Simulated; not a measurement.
# Li3Al2: which structure is lowest

Which of 2 starting structures gives the lowest energy for Li3Al2? Each is relaxed alike.

Method: DFT PBE, scalar-relativistic, plane waves, PAW.

**1. The structure to begin with**

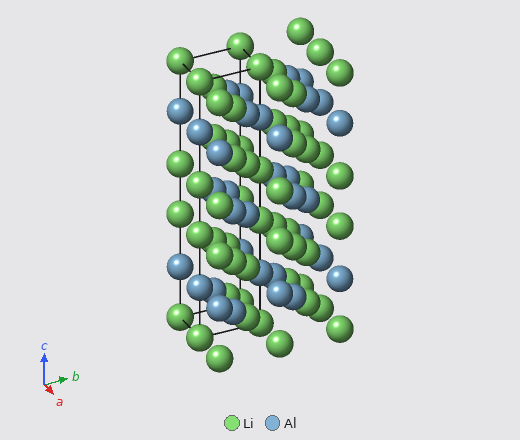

The starting structure, seen slightly off an axis (lithium green, aluminium light blue). 2×2×1 cells are drawn. Atoms on the faces are drawn again on the opposite ones. The cell drawn here is the conventional one.

Structure file:

```xyz
5
Lattice="2.2169 1.2800 4.7064 -2.2169 1.2800 4.7064 0.0000 -2.5599 4.7064" Properties=species:S:1:pos:R:3 pbc="T T T"
Li    0.0000    0.0000    8.4403
Li    0.0000    0.0000    5.6788
Li    0.0000    0.0000    0.0000
Al    0.0000    0.0000    2.7723
Al    0.0000    0.0000   11.3468
```

This is candidate A: structure listed in a database for this formula (R-3m, No. 166).

**2. Quick check of gap, pressure and forces (candidate A)**

input.yaml

```yaml
crystal:
  lattice:
    - [2.216947064, 1.2799549842, 4.7063649784]
    - [-2.216947064, 1.2799549842, 4.7063649784]
    - [0.0, -2.5599099683, 4.7063649784]
  atoms:
    - { symbol: Li, position: [0.59778975, 0.59778975, 0.59778975] }
    - { symbol: Li, position: [0.40221025, 0.40221025, 0.40221025] }
    - { symbol: Li, position: [0.0, 0.0, 0.0] }
    - { symbol: Al, position: [0.19635183, 0.19635183, 0.19635183] }
    - { symbol: Al, position: [0.80364817, 0.80364817, 0.80364817] }
basis:
  ecutwfc: 420
kpoints:
  mp_grid: { grid: [6, 6, 6] }
hamiltonian:
  xc: pbe
scf:
  occupations: { method: gaussian, width: 0.1 }
  lower_state_search: "off"
output:
  forces: true
  stress: true
  eigenvalues: true
```

Command:

```sh
$ dft run input.yaml --threads 1 --pin off --max-ram 2560MiB --backend cpu --events-out ev --progress --plain --runs-dir out
```

Output (excerpt; [...] marks lines left out):

```text
[...]
SCF converged after 6 iterations
Free energy (F): -1690.008526 eV
[...]
E sigma→0 (E₀):  -1690.005667 eV
Entropy (-TS):   -0.005720 eV (-1.144 meV/atom)
Fermi energy:    4.222652 eV
[...]
--- Forces (eV/Å), atoms counted from 1 ---
  atom   1  Li    -0.00000000    -0.00000000    -0.01193074
  atom   2  Li     0.00000000     0.00000000     0.01193074
  atom   3  Li     0.00000000     0.00000000    -0.00000000
  atom   4  Al     0.00000000     0.00000000     0.13003302
  atom   5  Al     0.00000000    -0.00000000    -0.13003302
[...]
--- Stress (GPa, compression-positive) ---
        0.528836       0.000000       0.000000
        0.000000       0.528836      -0.000000
        0.000000      -0.000000       0.215214
  P = ⅓ Tr σ = 0.4243 GPa (4.243 kbar)
--- Band table (eV; the first three rows and the last of 32) ---
  k-point 0: bands = ["-42.0067", "-41.8631", "-41.8512", "-3.7031", "2.5635", "3.4204", "4.7252", "4.7252", "5.9508", "5.9508", "6.2724", "8.3177", "8.3177"]
[...]
```

Run time: 1.1 s. Hardware: 1 thread of Intel Xeon 6975P-C (Granite Rapids), shared host; peak memory 0.36 GiB.

Read-out: pressure 0.4 GPa, largest force 0.13 eV/Å, gap on this mesh none (metal). The gap decides the next run's mesh: 12×12×12 points.

**3. The relaxation (candidate A)**

Changes to input.yaml since step 2:

```diff
@@ -14,3 +14,3 @@
 kpoints:
-  mp_grid: { grid: [6, 6, 6] }
+  mp_grid: { grid: [12, 12, 12] }
 hamiltonian:
@@ -19,3 +19,2 @@
   occupations: { method: gaussian, width: 0.1 }
-  lower_state_search: "off"
 output:
@@ -24 +23,6 @@
   eigenvalues: true
+relax:
+  adjacent_minimum: "off"
+  f_tol: 0.01
+  max_steps: 80
+  cell: { stress_tol: 0.05 }
```

Command:

```sh
$ dft run input.yaml --threads 1 --pin off --max-ram 2560MiB --backend cpu --events-out ev --progress --plain --runs-dir out
```

Output:

```text
Warning: RAYON_NUM_THREADS=1 ignored (pool sized by the plan → 1); use --threads N
Engine: dft, x86_64-unknown-linux-gnu
Pseudopotentials: kind: paw
Pseudopotential: Li, paw, valence charge 3, recommended cutoff 420 eV (normal), Li.paw
Pseudopotential: Al, paw, valence charge 3, recommended cutoff 420 eV (normal), Al.paw
Functional definition: PBE
  parameter kappa = 0.804
  parameter beta = 0.06672455060314922
  exchange = pbe_x(kappa = kappa, mu = beta*pi^2/3)
  correlation = pbe_c(beta = beta)
Crystal: 5 atoms, lattice volume = 80.128 Å³
Basis set: ecut = 420 eV, 1563 PW (Γ), exchange–correlation on 72×72×72 points (8 copies of the dense FFT grid, shifted against one another)
Bands: 13, of which v1, the nominal top of the filled ones, is band 8 counted from 1 (7 counted from 0)
Symmetry: 12 space group operations
Space group: R-3m (ITA 166), of the structure as read, at distance tolerance 4.3e-5 Å
k-points: 189 of 1728
Non-local potential: Li, projectors of the file, l = 0: 3, l = 1: 2, l = 2: 1
Non-local potential: Al, projectors of the file, l = 0: 2, l = 1: 2, l = 2: 1
PAW form: soft (Blöchl's): semilocal exchange-correlation on the pseudo side does not see the compensation charge
PAW one-centre angular grid: Li, 110 points (default); XC on 64 Gauss nodes
PAW one-centre angular grid: Al, 110 points (default); XC on 64 Gauss nodes
Initial density: superposition of atomic densities (neutral atoms: chi_scale 0, normalization atom), corrected by the library's trained network
Initial wavefunctions: pseudopotential atomic-orbital guess
Functional: x = pbe(κ = 0.804, μ = 0.2195149727645171), c = pbe(β = 0.06672455060314922)
SCF iter   1: F=—  HF=-1690.023278 eV  |F-HF|=—  |Δ(HF+E_count)|=         —  Δρ=1.89e-3  dr2=3.76e-3  ethr=1.77e-3  ⟨swp⟩=5.7  Hψ=15856  notcnv=0
preconditioner: auto → Kerker (q_TF=auto, 2.064 Å⁻¹)  [metal: Δε(μ)=0.012 eV  Ē_g=6.466 eV  σ=0.100 eV  W_gap=0.07  n_scr=14 (ndim 8)  ℏωp=12.4 eV  f_vac=0.000  D(μ)=0.84/eV (n_scr^D=2)]
SCF iter   2: F=—  HF=-1690.022788 eV  |F-HF|=—  |Δ(HF+E_count)|=   4.91e-4  Δρ=1.22e-3  dr2=1.73e-3  ethr=2.50e-5  ⟨swp⟩=1.0  Hψ=3969  notcnv=0
SCF iter   3: F=—  HF=-1690.022468 eV  |F-HF|=—  |Δ(HF+E_count)|=   3.20e-4  Δρ=1.05e-4  dr2=1.18e-5  ethr=1.15e-5  ⟨swp⟩=2.3  Hψ=3012  notcnv=0
SCF iter   4: F=—  HF=-1690.022460 eV  |F-HF|=—  |Δ(HF+E_count)|=   8.46e-6  Δρ=3.58e-5  dr2=2.56e-6  ethr=7.89e-8  ⟨swp⟩=1.9  Hψ=2954  notcnv=0
iter 5 did not close the SCF: its close was put off for the readings that it lacked (scf_convergence_deferred on its scf_iter line)
SCF iter   5: F=-1690.022459 eV  HF=-1690.022459 eV  |F-HF|=2.68e-8  |Δ(HF+E_count)|=   4.80e-7  Δρ=7.56e-6  dr2=8.80e-8  ethr=1.71e-8  ⟨swp⟩=2.3  Hψ=3083  notcnv=0
SCF iter   6: F=-1690.022459 eV  HF=-1690.022459 eV  |F-HF|=3.89e-9  |Δ(HF+E_count)|=   5.17e-9  Δρ=1.64e-6  dr2=6.42e-9  ethr=5.87e-10  ⟨swp⟩=5.2  Hψ=11332  notcnv=0
SCF 1 converged in 6 iterations: F = -1690.022459 eV  dr2 = 6.42e-9
relax step   1: F+E_penalty+E_count = -1690.02245907 eV  Δ(F+E_penalty+E_count) = +0.000e0 eV  max|allowed force component| = 6.893e-2 eV/Å  Δτ_max = 0.0000 Å  P = +0.455 GPa  Ω = 80.128 Å³  (6 SCF iters, dr2 threshold 1.00e-7 eV, accepted)
Crystal: 5 atoms, lattice volume = 80.902 Å³
Initial density: handed on by an earlier stage of this run
Initial wavefunctions: those handed on with the density
iter 1 solved again at ethr=3.25e-6 eV; its pass at ethr=3.10e-3 eV (dr2=4.87e-4 eV) is discarded
SCF iter   1: F=—  HF=-1690.024869 eV  |F-HF|=—  |Δ(HF+E_count)|=         —  Δρ=5.38e-4  dr2=5.27e-4  ethr=3.25e-6  ⟨swp⟩=2.0  Hψ=17096  notcnv=0
preconditioner: auto → Kerker (q_TF=auto, 2.060 Å⁻¹)  [metal: Δε(μ)=0.014 eV  Ē_g=6.431 eV  σ=0.100 eV  W_gap=0.08  n_scr=14 (ndim 8)  ℏωp=12.4 eV  f_vac=0.000  D(μ)=0.82/eV (n_scr^D=2)]
SCF iter   2: F=—  HF=-1690.024755 eV  |F-HF|=—  |Δ(HF+E_count)|=   1.14e-4  Δρ=3.46e-4  dr2=2.43e-4  ethr=3.25e-6  ⟨swp⟩=1.0  Hψ=2457  notcnv=0
SCF iter   3: F=—  HF=-1690.024683 eV  |F-HF|=—  |Δ(HF+E_count)|=   7.27e-5  Δρ=4.45e-5  dr2=3.57e-6  ethr=1.62e-6  ⟨swp⟩=2.6  Hψ=3234  notcnv=0
SCF iter   4: F=-1690.024681 eV  HF=-1690.024681 eV  |F-HF|=3.64e-10  |Δ(HF+E_count)|=   1.18e-6  Δρ=1.31e-5  dr2=1.68e-7  ethr=3.33e-9  ⟨swp⟩=5.8  Hψ=12726  notcnv=0
SCF 2 converged in 4 iterations: F = -1690.024681 eV  dr2 = 1.68e-7
relax step   2: F+E_penalty+E_count = -1690.02468132 eV  Δ(F+E_penalty+E_count) = -2.222e-3 eV  max|allowed force component| = 4.637e-2 eV/Å  Δτ_max = 0.0233 Å  P = -0.055 GPa  Ω = 80.902 Å³  energy of the carried Pulay correction = -1.344e-4 eV  (4 SCF iters, dr2 threshold 5.00e-7 eV, accepted)
Crystal: 5 atoms, lattice volume = 80.721 Å³
iter 1 solved again at ethr=5.89e-6 eV; its pass at ethr=3.10e-3 eV (dr2=8.84e-4 eV) is discarded
SCF iter   1: F=—  HF=-1690.025632 eV  |F-HF|=—  |Δ(HF+E_count)|=         —  Δρ=5.27e-4  dr2=9.13e-4  ethr=5.89e-6  ⟨swp⟩=1.5  Hψ=15626  notcnv=0
preconditioner: auto → Kerker (q_TF=auto, 2.061 Å⁻¹)  [metal: Δε(μ)=0.010 eV  Ē_g=6.429 eV  σ=0.100 eV  W_gap=0.06  n_scr=14 (ndim 8)  ℏωp=12.4 eV  f_vac=0.000  D(μ)=0.91/eV (n_scr^D=2)]
SCF iter   2: F=—  HF=-1690.025457 eV  |F-HF|=—  |Δ(HF+E_count)|=   1.75e-4  Δρ=3.37e-4  dr2=3.91e-4  ethr=5.89e-6  ⟨swp⟩=1.0  Hψ=2457  notcnv=0
SCF iter   3: F=—  HF=-1690.025330 eV  |F-HF|=—  |Δ(HF+E_count)|=   1.27e-4  Δρ=4.97e-5  dr2=3.04e-6  ethr=2.61e-6  ⟨swp⟩=2.0  Hψ=2981  notcnv=0
SCF iter   4: F=—  HF=-1690.025350 eV  |F-HF|=—  |Δ(HF+E_count)|=   2.03e-5  Δρ=1.23e-5  dr2=2.18e-7  ethr=2.03e-8  ⟨swp⟩=2.3  Hψ=3178  notcnv=0
SCF iter   5: F=-1690.025350 eV  HF=-1690.025350 eV  |F-HF|=1.08e-10  |Δ(HF+E_count)|=   2.52e-8  Δρ=1.78e-6  dr2=2.56e-9  ethr=8.96e-10  ⟨swp⟩=4.7  Hψ=10197  notcnv=0
SCF 3 converged in 5 iterations: F = -1690.025350 eV  dr2 = 2.56e-9
relax step   3: F+E_penalty+E_count = -1690.02535030 eV  Δ(F+E_penalty+E_count) = -6.690e-4 eV  max|allowed force component| = 2.506e-2 eV/Å  Δτ_max = 0.0151 Å  P = -0.010 GPa  Ω = 80.721 Å³  energy of the carried Pulay correction = -1.029e-4 eV  (5 SCF iters, dr2 threshold 1.34e-7 eV, accepted)
Crystal: 5 atoms, lattice volume = 80.739 Å³
iter 1 solved again at ethr=6.26e-7 eV; its pass at ethr=3.10e-3 eV (dr2=9.39e-5 eV) is discarded
SCF iter   1: F=—  HF=-1690.025523 eV  |F-HF|=—  |Δ(HF+E_count)|=         —  Δρ=1.77e-4  dr2=9.53e-5  ethr=6.26e-7  ⟨swp⟩=2.0  Hψ=15186  notcnv=0
preconditioner: auto → Kerker (q_TF=auto, 2.061 Å⁻¹)  [metal: Δε(μ)=0.006 eV  Ē_g=6.435 eV  σ=0.100 eV  W_gap=0.03  n_scr=14 (ndim 8)  ℏωp=12.4 eV  f_vac=0.000  D(μ)=0.86/eV (n_scr^D=2)]
SCF iter   2: F=—  HF=-1690.025521 eV  |F-HF|=—  |Δ(HF+E_count)|=   1.49e-6  Δρ=1.11e-4  dr2=3.98e-5  ethr=6.26e-7  ⟨swp⟩=1.0  Hψ=2457  notcnv=0
SCF iter   3: F=—  HF=-1690.025509 eV  |F-HF|=—  |Δ(HF+E_count)|=   1.24e-5  Δρ=1.62e-5  dr2=3.66e-7  ethr=2.65e-7  ⟨swp⟩=2.0  Hψ=2978  notcnv=0
SCF iter   4: F=—  HF=-1690.025508 eV  |F-HF|=—  |Δ(HF+E_count)|=   1.33e-6  Δρ=4.19e-6  dr2=2.39e-8  ethr=2.62e-10  ⟨swp⟩=5.2  Hψ=11750  notcnv=0
SCF iter   5: F=-1690.025508 eV  HF=-1690.025508 eV  |F-HF|=5.84e-11  |Δ(HF+E_count)|=   3.11e-9  Δρ=5.57e-7  dr2=3.42e-10  ethr=1.59e-10  ⟨swp⟩=2.0  Hψ=7205  notcnv=0
SCF 4 converged in 5 iterations: F = -1690.025508 eV  dr2 = 3.42e-10
relax step   4: F+E_penalty+E_count = -1690.02550754 eV  Δ(F+E_penalty+E_count) = -1.572e-4 eV  max|allowed force component| = 1.157e-3 eV/Å  Δτ_max = 0.0048 Å  P = +0.009 GPa  Ω = 80.739 Å³  energy of the carried Pulay correction = -1.061e-4 eV  (5 SCF iters, dr2 threshold 3.93e-8 eV, accepted)
Initial wavefunctions: pseudopotential atomic-orbital guess (no wavefunctions were taken with the density)
iter 1 solved again at ethr=3.23e-8 eV; its pass at ethr=3.10e-3 eV (dr2=4.84e-6 eV) is discarded
SCF iter   1: F=—  HF=-1690.025609 eV  |F-HF|=—  |Δ(HF+E_count)|=         —  Δρ=3.00e-5  dr2=1.76e-8  ethr=3.23e-8  ⟨swp⟩=2.6  Hψ=21868  notcnv=0
preconditioner: auto → Kerker (q_TF=auto, 2.061 Å⁻¹)  [metal: Δε(μ)=0.001 eV  Ē_g=6.434 eV  σ=0.100 eV  W_gap=0.00  n_scr=14 (ndim 8)  ℏωp=12.4 eV  f_vac=0.000  D(μ)=0.87/eV (n_scr^D=2)]
SCF iter   2: F=—  HF=-1690.025628 eV  |F-HF|=—  |Δ(HF+E_count)|=   1.91e-5  Δρ=1.52e-5  dr2=4.57e-9  ethr=1.18e-10  ⟨swp⟩=2.0  Hψ=3872  notcnv=0
SCF iter   3: F=—  HF=-1690.025629 eV  |F-HF|=—  |Δ(HF+E_count)|=   1.16e-6  Δρ=7.50e-7  dr2=5.78e-11  ethr=3.05e-11  ⟨swp⟩=2.0  Hψ=3291  notcnv=0
SCF iter   4: F=-1690.025629 eV  HF=-1690.025629 eV  |F-HF|=1.05e-11  |Δ(HF+E_count)|=   2.41e-9  Δρ=1.29e-7  dr2=1.22e-11  ethr=1.00e-12  ⟨swp⟩=4.2  Hψ=7276  notcnv=0
SCF 5 converged in 4 iterations: F = -1690.025629 eV  dr2 = 1.22e-11
relax step   5: F+E_penalty+E_count = -1690.02562923 eV  Δ(F+E_penalty+E_count) = -1.217e-4 eV  max|allowed force component| = 1.139e-3 eV/Å  Δτ_max = 0.0000 Å  P = +0.012 GPa  Ω = 80.739 Å³  stress off target by 1.36e-2 GPa  SCF on the basis re-selected at this cell (its energy is not comparable with the rows above)  (4 SCF iters)
basis re-selected at this cell: Δ(F+E_penalty+E_count) = -1.217e-4 eV, ΔP = +0.003 GPa vs the last step (what re-selecting the basis moved, of the pressure what is left beyond the Pulay correction that the steps carried, after the strain that the cell walked since its last selection, with what the two solves' SCF thresholds leave and, on support functions, any second-order correction that the steps lacked; it is no measure of the basis error at this ecutwfc). This SCF's stress stands 1.36e-2 GPa from its target on what of the cell is left free (relax.cell.stress_tol is 5.00e-2 GPa) and its largest allowed force component is 1.14e-3 eV/Å (relax.f_tol is 1.00e-2 eV/Å): within both
SCF converged after 4 iterations
Free energy (F): -1690.025629 eV
Harris-Foulkes:  -1690.025629 eV  (|F-HF|=1.05e-11)
Internal energy: -1690.021279 eV  (E = F + TS)
E sigma→0 (E₀):  -1690.023454 eV
Entropy (-TS):   -0.004350 eV (-0.870 meV/atom)
Fermi energy:    4.148481 eV
--- Per-component energies (eV) ---
  E_band       = -243.153953
  E_kinetic    = 109.200344
  E_local      = -354.434537  (includes V_loc(G=0)·N_el)
  E_nonlocal   = -78.336973
  E_hartree    = 111.766400
  E_xc         = -110.093364
  E_vxc        = -97.370587  (∫ρ·V_xc dr)
  E_paw        = -998.091823  (= ΣΔE_a)
  E_vpaw       = -45.745007  (= ΣTr[D̂ρ^β])
  E_aug_tail   = 0.000023  (compensation charges beyond the density's cutoff)
  E_ewald      = -370.031350
  E_smearing   = -0.004350  (= −TS)
  E_closure    = -0.000000  (closes the sum)
  Σ components = -1690.025629   (vs F -1690.025629, Δ=0.00e0)
--- Forces (eV/Å), atoms counted from 1 ---
  atom   1  Li     0.00000000     0.00000000     0.00076348
  atom   2  Li    -0.00000000    -0.00000000    -0.00076348
  atom   3  Li    -0.00000000     0.00000000    -0.00000000
  atom   4  Al     0.00000000    -0.00000000    -0.00113909
  atom   5  Al    -0.00000000     0.00000000     0.00113909
  max |Σ_I F_I| component: 1.39e-17 eV/Å
--- Stress (GPa, compression-positive) ---
        0.013622      -0.000000       0.000000
       -0.000000       0.013622      -0.000000
       -0.000000      -0.000000       0.007396
  P = ⅓ Tr σ = 0.0115 GPa (0.115 kbar)
--- Band table (eV; the first three rows and the last of 189) ---
  k-point 0: bands = ["-42.0672", "-41.9233", "-41.9105", "-3.6965", "2.5638", "3.3644", "4.6816", "4.6816", "5.8873", "5.8873", "6.1527", "8.2151", "8.2151"]
  k-point 1: bands = ["-42.0670", "-41.9234", "-41.9105", "-3.6351", "2.4983", "3.4938", "3.8958", "4.4187", "5.8801", "6.2799", "6.8984", "7.3967", "7.6224"]
  k-point 2: bands = ["-42.0665", "-41.9236", "-41.9108", "-3.4512", "2.2752", "2.8403", "3.8383", "4.0011", "5.6884", "6.6286", "6.8903", "7.0893", "8.1469"]
  k-point 188: bands = ["-42.0670", "-41.9212", "-41.9128", "-3.3073", "-0.0968", "4.4483", "4.4483", "5.2991", "5.2991", "6.4159", "8.1039", "9.3346", "9.3346"]
--- Relaxed structure (4 steps of the walk, 4 accepted, 1 SCFs on fresh bases) ---
  F+E_penalty+E_count = -1690.02562923 eV   max|allowed force component| = 1.139e-3 eV/Å   (the final SCF, on the basis selected at the relaxed cell)
  cell:  # Å, volume = 80.7388 Å³
    - [2.2277542560548294, 1.2861945194382216, 4.696313753885524]
    - [-2.2277542560548294, 1.2861945194382216, 4.696313753885524]
    - [6.392568526955991e-35, -2.5723890388265502, 4.696313753899189]
  atoms:
    - { symbol: Li, position: [0.5969946061373171, 0.5969946061373171, 0.5969946061373171] }
    - { symbol: Li, position: [0.4030053938626828, 0.4030053938626828, 0.40300539386268275] }
    - { symbol: Li, position: [6.143182278767716e-20, 6.143182278767718e-20, 6.143182278912356e-20] }
    - { symbol: Al, position: [0.19755313961647242, 0.19755313961647242, 0.1975531396164724] }
    - { symbol: Al, position: [0.8024468603835275, 0.8024468603835275, 0.8024468603835274] }
```

Wall time 28 s (1 thread of Intel Xeon 6975P-C (Granite Rapids), shared host); peak memory 0.53 GiB.

Step by step:

| step | energy from step 1 (eV/cell) | largest force component (eV/Å) | pressure (GPa) | volume (Å³) |
| --- | --- | --- | --- | --- |
| 1 | 0.0000 | 0.0689 | 0.46 | 80.13 |
| 2 | -0.0022 | 0.0464 | -0.06 | 80.90 |
| 3 | -0.0029 | 0.0251 | -0.01 | 80.72 |
| 4 | -0.0030 | 0.0012 | 0.01 | 80.74 |
| 5 | -0.0032 | 0.0011 | 0.01 | 80.74 |

Step 1 is the start. Step 5 repeats the geometry before it on a plane-wave basis chosen anew for that cell, so its energy need not be comparable with the rows above.

Lengths and angles in the start's conventional setting:

|  | before | after | change |
| --- | --- | --- | --- |
| a (Å) | 4.434 | 4.456 | +0.5 % |
| b (Å) | 4.434 | 4.456 | +0.5 % |
| c (Å) | 14.119 | 14.089 | -0.2 % |
| volume (Å³/atom) | 16.03 | 16.15 | +0.8 % |
| shortest distance (Å) | 2.694 | 2.716 | +0.8 % |
| space group (0.01 Å) | R-3m | R-3m | same |

Forces and stress were held to the start's 12 operations: a distortion of lower symmetry was not tested.

**4. Changed: preconditioner kerker_dos**

Changes to input.yaml since step 3:

```diff
@@ -19,6 +19,7 @@
   occupations: { method: gaussian, width: 0.1 }
+  mixing: { preconditioner: kerker_dos }
 output:
   forces: true
+  eigenvalues: true
   stress: true
-  eigenvalues: true
 relax:
```

Command:

```sh
$ dft run input.yaml --threads 1 --pin off --max-ram 2560MiB --backend cpu --events-out ev --progress --plain --runs-dir out
```

Output (excerpt; [...] marks lines left out):

```text
Warning: RAYON_NUM_THREADS=1 ignored (pool sized by the plan → 1); use --threads N
[...]
Pseudopotentials: kind: paw
Pseudopotential: Li, paw, valence charge 3, recommended cutoff 420 eV (normal), Li.paw
Pseudopotential: Al, paw, valence charge 3, recommended cutoff 420 eV (normal), Al.paw
Functional definition: PBE
[...]
Crystal: 5 atoms, lattice volume = 80.128 Å³
[...]
    - [8.91422377951921e-35, -2.5723879379250802, 4.696312408547097]
  atoms:
    - { symbol: Li, position: [0.5969944886633274, 0.5969944886633274, 0.5969944886633273] }
    - { symbol: Li, position: [0.40300551133667245, 0.40300551133667245, 0.40300551133667234] }
    - { symbol: Li, position: [3.685909367166944e-20, 3.685909367166948e-20, 3.685909367534772e-20] }
    - { symbol: Al, position: [0.19755333689311275, 0.19755333689311275, 0.19755333689311272] }
    - { symbol: Al, position: [0.8024466631068871, 0.8024466631068871, 0.802446663106887] }
```

It took 28 s on 1 thread of Intel Xeon 6975P-C (Granite Rapids), shared host; peak memory 0.51 GiB.

| run | ending | energy change | pressure (GPa) | gap (eV) | force (eV/Å) | cycles | time |
| --- | --- | --- | --- | --- | --- | --- | --- |
| step 3 | converged | 0 | 0.0 | 0.00 | 0.00 | - | 28 s |
| variant | converged | 0.0 meV/atom | 0.0 | 0.00 | 0.00 | - | 28 s |

The changed mixing doesn't alter the result here (within 0.5 meV/atom).

**5. Candidate B: A-type sesquioxide type (P-3m1, No. 164)**

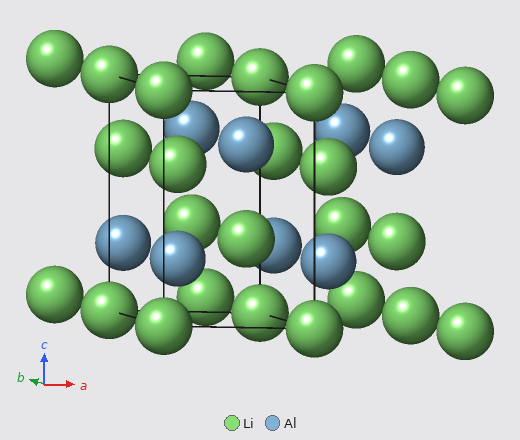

The start of candidate B, seen slightly off an axis (lithium green, aluminium light blue); 2×2×1 cells, with atoms on the faces drawn twice.

```
Li Al
1.0
     3.89002    0.00000    0.00000
    -1.94501    3.36886    0.00000
     0.00000    0.00000    6.05224
Li Al
3 2
Direct
  0.00000 0.00000 0.00000
  0.33333 0.66667 0.64500
  0.66667 0.33333 0.35500
  0.33333 0.66667 0.24500
  0.66667 0.33333 0.75500
```

**6. Probe: one point at the start (candidate B)**

input.yaml

```yaml
crystal:
  lattice:
    - [3.8900220588, 0.0, 0.0]
    - [-1.9450110294, 3.3688579242, 0.0]
    - [0.0, 0.0, 6.0522424418]
  atoms:
    - { symbol: Li, position: [0.0, 0.0, 0.0] }
    - { symbol: Li, position: [0.3333333333, 0.6666666667, 0.645] }
    - { symbol: Li, position: [0.6666666667, 0.3333333333, 0.355] }
    - { symbol: Al, position: [0.3333333333, 0.6666666667, 0.245] }
    - { symbol: Al, position: [0.6666666667, 0.3333333333, 0.755] }
basis:
  ecutwfc: 420
kpoints:
  mp_grid: { grid: [6, 6, 4] }
hamiltonian:
  xc: pbe
scf:
  occupations: { method: gaussian, width: 0.1 }
  lower_state_search: "off"
output:
  forces: true
  stress: true
  eigenvalues: true
```

Command:

```sh
$ dft run input.yaml --threads 1 --pin off --max-ram 2560MiB --backend cpu --events-out ev --progress --plain --runs-dir out
```

Output (excerpt; [...] marks lines left out):

```text
[...]
SCF converged after 6 iterations
Free energy (F): -1686.607937 eV
[...]
E sigma→0 (E₀):  -1686.603388 eV
Entropy (-TS):   -0.009098 eV (-1.820 meV/atom)
Fermi energy:    4.040482 eV
[...]
--- Forces (eV/Å), atoms counted from 1 ---
  atom   1  Li    -0.00000000     0.00000000     0.00000000
  atom   2  Li    -0.00000000     0.00000000    -0.01738584
  atom   3  Li    -0.00000000    -0.00000000     0.01738584
[...]
  atom   5  Al     0.00000000    -0.00000000     1.95370607
[...]
--- Stress (GPa, compression-positive) ---
       12.625636       0.000000      -0.000000
        0.000000      12.625636      -0.000000
        0.000000      -0.000000       4.342256
  P = ⅓ Tr σ = 9.8645 GPa (98.645 kbar)
--- Band table (eV; the first three rows and the last of 24) ---
  k-point 0: bands = ["-41.8204", "-41.7965", "-41.5779", "-3.1676", "-0.5336", "1.0649", "6.3719", "6.3719", "7.8748", "7.8748", "8.9995", "9.2808", "9.2808"]
[...]
```

It took 0.85 s on 1 thread of Intel Xeon 6975P-C (Granite Rapids), shared host; peak memory 0.34 GiB.

From the probe: pressure 9.9 GPa, largest force 1.95 eV/Å, gap on this mesh none (metal). Stress or forces are large, so a loose relaxation on a coarse mesh comes first.

(Continued in part 2 of 4.)
